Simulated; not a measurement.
# Run report: COS, geometry relaxation

The run: geometry relaxation of COS. Method and program: RKS PBE0-D4/def2-TZVP.

Figures and captions count atoms from 1; the log counts them from 0 in places.

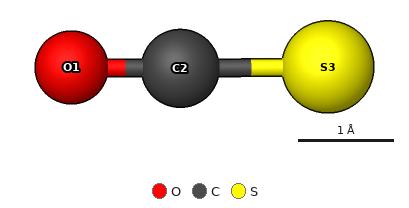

The starting structure (ball-and-stick view, seen on its broad side; atoms are numbered from 1 in the order of the input).

### Input
```yaml
crystal:
  periodic: [false, false, false]
  atoms:
    - {symbol: O, position_ang: [0.430553, 1.019649, 2.701082]}
    - {symbol: C, position_ang: [0.068679, -0.036908, 2.425572]}
    - {symbol: S, position_ang: [-0.423486, -1.476412, 2.079350]}
basis:
  gaussian: {orbitals: def2-TZVP}
hamiltonian: {xc: pbe0, dispersion: d4}
relax: {f_tol: 0.005, max_steps: 200}
```

Hardware: 4 threads of Arm Neoverse V1, 23 GiB of memory available, shared host.

Run as:
```bash
dft run in.yaml --threads 4 --pin off --events-out ev --progress --plain --max-ram 9574MiB
```

### The program's output
```
Functional definition: PBE0
  name "PBE0"
  cite "Adamo & Barone, J. Chem. Phys. 110, 6158 (1999) doi:10.1063/1.478522"
  cite "Perdew, Burke & Ernzerhof, Phys. Rev. Lett. 77, 3865 (1996) doi:10.1103/PhysRevLett.77.3865"
  parent pbe
  parameter a = 0.25
  parameter kappa = 0.804
  parameter beta = 0.06672455060314922
  exchange = (1 - a)*pbe_x(kappa = kappa, mu = beta*pi^2/3) + a*exact_x
  correlation = pbe_c(beta = beta)
602 factors; their error is unknown
mean field evaluation 1: about -13910.7582 eV, gradient 4.3e1 eV
mean field evaluation 2: about -13896.4622 eV, gradient 9.2e1 eV
mean field evaluation 4: about -13914.0553 eV, gradient 6.6e0 eV
mean field evaluation 8: about -13914.1992 eV, gradient 1.9e-1 eV
mean field evaluation 16: about -13914.1993 eV, gradient 4.1e-5 eV
mean field -13914.19926955 eV, -511.3373917728 hartree, gradient 4.1e-5 eV, S^2 0.000000; 0 other end points of the search recorded, 0 dependent functions left out
the calculation of the forces begins
reference -13914.19928719 eV, -511.3373924213 hartree; 15, 15 occupied and 84, 84 virtual orbitals, 602 factors
relax step   1: F+E_penalty+E_count = -13914.23826560 eV  Δ(F+E_penalty+E_count) = +0.000e0 eV  max|allowed force component| = 3.181e-1 eV/Å  Δτ_max = 0.0000 Å  (27 SCF iters, accepted)
these checks for a lower state are left out or cut short: starts, cluster_reference, orbital_swaps, neighbouring_geometries, increment
602 factors; their error is unknown
mean field -13914.19979835 eV, -511.3374112061 hartree, gradient 1.8e-5 eV, S^2 0.000000; 0 other end points of the search recorded, 0 dependent functions left out
the calculation of the forces begins
reference -13914.19981600 eV, -511.3374118547 hartree; 15, 15 occupied and 84, 84 virtual orbitals, 602 factors
relax step   2: F+E_penalty+E_count = -13914.23879285 eV  Δ(F+E_penalty+E_count) = -5.272e-4 eV  max|allowed force component| = 1.086e-1 eV/Å  Δτ_max = 0.0017 Å  (32 SCF iters, accepted)
these checks for a lower state are left out or cut short: starts, cluster_reference, orbital_swaps, neighbouring_geometries, increment
602 factors; their error is unknown
mean field evaluation 32: about -13914.2002 eV, gradient 1.8e-5 eV
mean field -13914.20017147 eV, -511.3374249179 hartree, gradient 1.8e-5 eV, S^2 0.000000; 0 other end points of the search recorded, 0 dependent functions left out
the calculation of the forces begins
reference -13914.20018912 eV, -511.3374255666 hartree; 15, 15 occupied and 84, 84 virtual orbitals, 602 factors
relax step   3: F+E_penalty+E_count = -13914.23917010 eV  Δ(F+E_penalty+E_count) = -3.773e-4 eV  max|allowed force component| = 6.703e-2 eV/Å  Δτ_max = 0.0032 Å  (32 SCF iters, accepted)
these checks for a lower state are left out or cut short: starts, cluster_reference, orbital_swaps, neighbouring_geometries, increment
602 factors; their error is unknown
mean field -13914.20032548 eV, -511.3374305776 hartree, gradient 1.8e-5 eV, S^2 0.000000; 0 other end points of the search recorded, 0 dependent functions left out
the calculation of the forces begins
reference -13914.20034313 eV, -511.3374312263 hartree; 15, 15 occupied and 84, 84 virtual orbitals, 602 factors
relax step   4: F+E_penalty+E_count = -13914.23932401 eV  Δ(F+E_penalty+E_count) = -1.539e-4 eV  max|allowed force component| = 1.612e-2 eV/Å  Δτ_max = 0.0034 Å  (32 SCF iters, accepted)
these checks for a lower state are left out or cut short: starts, cluster_reference, orbital_swaps, neighbouring_geometries, increment
602 factors; their error is unknown
mean field -13914.20032761 eV, -511.3374306561 hartree, gradient 1.8e-5 eV, S^2 0.000000; 0 other end points of the search recorded, 0 dependent functions left out
the calculation of the forces begins
reference -13914.20034527 eV, -511.3374313048 hartree; 15, 15 occupied and 84, 84 virtual orbitals, 602 factors
relax step   5: F+E_penalty+E_count = -13914.23932556 eV  Δ(F+E_penalty+E_count) = -1.549e-6 eV  max|allowed force component| = 9.017e-5 eV/Å  Δτ_max = 0.0001 Å  (32 SCF iters, accepted)
602 factors; their error is unknown
mean field evaluation 64: about -13914.2003 eV, gradient 2.4e-2 eV
```

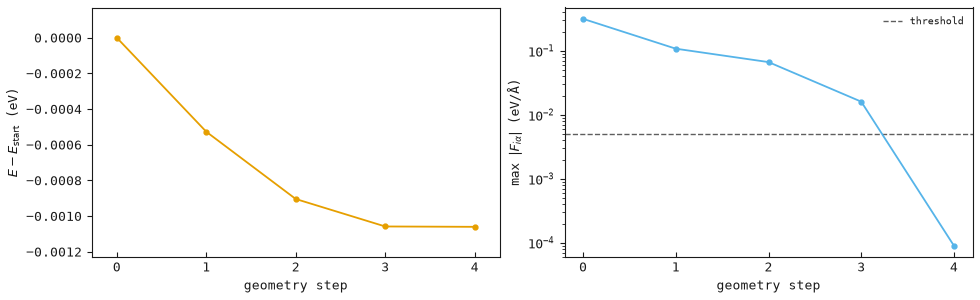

Progress of the relaxation, step by step (the first geometry is step 0 here and step 1 in the log). The energy falls by 0.001 eV in 4 geometry steps. Largest force component: 0.32 eV/Å at the start, under 0.0001 eV/Å at the end. C2 moves most after the best rigid fit: 0.008 Å. Largest moves by element: C 0.008 Å, O 0.005 Å, S 0.004 Å. (Atoms are counted from 1 in the order of the input.)

```
mean field -13914.20032761 eV, -511.3374306561 hartree, gradient 1.8e-5 eV, S^2 0.000000; 1 other end points of the search recorded, 0 dependent functions left out
the calculation of the forces begins
reference -13914.20034527 eV, -511.3374313048 hartree; 15, 15 occupied and 84, 84 virtual orbitals, 602 factors
Total energy: -13914.23934321 eV, -511.3388644529 hartree
Atom 0 at     0.430928     1.021154     2.696770 Å, force     0.000014     0.000041     0.000008 eV/Å
Atom 1 at     0.067812    -0.040153     2.432928 Å, force     0.000017     0.000049     0.000016 eV/Å
Atom 2 at    -0.422994    -1.474672     2.076306 Å, force    -0.000031    -0.000090    -0.000024 eV/Å
Dipole moment:    -0.046085    -0.134697    -0.033486 e Å
```

### Trajectory as extended XYZ (Å, eV, eV/Å), 5 frames, from step=1 to step=5
```
3
Properties=species:S:1:pos:R:3:forces:R:3 step=1 energy=-13914.23827
O     0.4306    1.0196    2.7011    0.0665   0.2002  -0.0173
C     0.0687   -0.0369    2.4256   -0.1053  -0.3181   0.0399
S    -0.4235   -1.4764    2.0793    0.0388   0.1179  -0.0226
3
Properties=species:S:1:pos:R:3:forces:R:3 step=2 energy=-13914.23879
O     0.4308    1.0205    2.7005    0.0102   0.0349  -0.0481
C     0.0683   -0.0381    2.4267   -0.0342  -0.1086   0.0724
S    -0.4234   -1.4761    2.0788    0.0239   0.0737  -0.0243
3
Properties=species:S:1:pos:R:3:forces:R:3 step=3 energy=-13914.23917
O     0.4309    1.0208    2.6987   -0.0126  -0.0341  -0.0392
C     0.0679   -0.0397    2.4294    0.0207   0.0558   0.0670
S    -0.4230   -1.4747    2.0778   -0.0081  -0.0217  -0.0279
3
Properties=species:S:1:pos:R:3:forces:R:3 step=4 energy=-13914.23932
O     0.4309    1.0210    2.6968    0.0055   0.0161   0.0031
C     0.0678   -0.0401    2.4328   -0.0046  -0.0136  -0.0018
S    -0.4230   -1.4746    2.0764   -0.0009  -0.0025  -0.0013
3
Properties=species:S:1:pos:R:3:forces:R:3 step=5 energy=-13914.23933
O     0.4309    1.0212    2.6968    0.0000   0.0000   0.0000
C     0.0678   -0.0402    2.4329    0.0000   0.0000   0.0000
S    -0.4230   -1.4747    2.0763    0.0000  -0.0001   0.0000
```

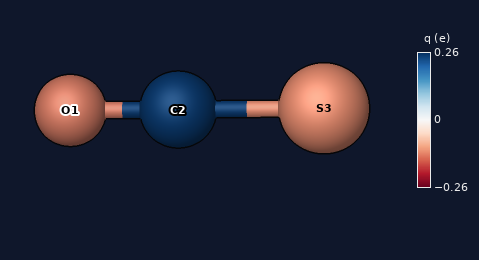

Mulliken charges, as the colour of each atom (ball-and-stick view, seen at a tilt; atoms are numbered from 1 in the order of the input; Mulliken charges depend strongly on the basis). By element: O −0.13, C +0.25 and S −0.12 e.

### Results in brief

- outcome: converged
- total energy: −13914.2393 eV
- mean-field energy: −13914.2003 eV
- dispersion energy: −0.0390 eV
- SCF solution under orbital rotations: stable
- largest force (length of the vector) at the end: under 0.001 eV/Å
- dipole moment: 0.70 D
- wall time: 2.9 s (CPU time 10 s)
- peak memory: 0.48 GiB
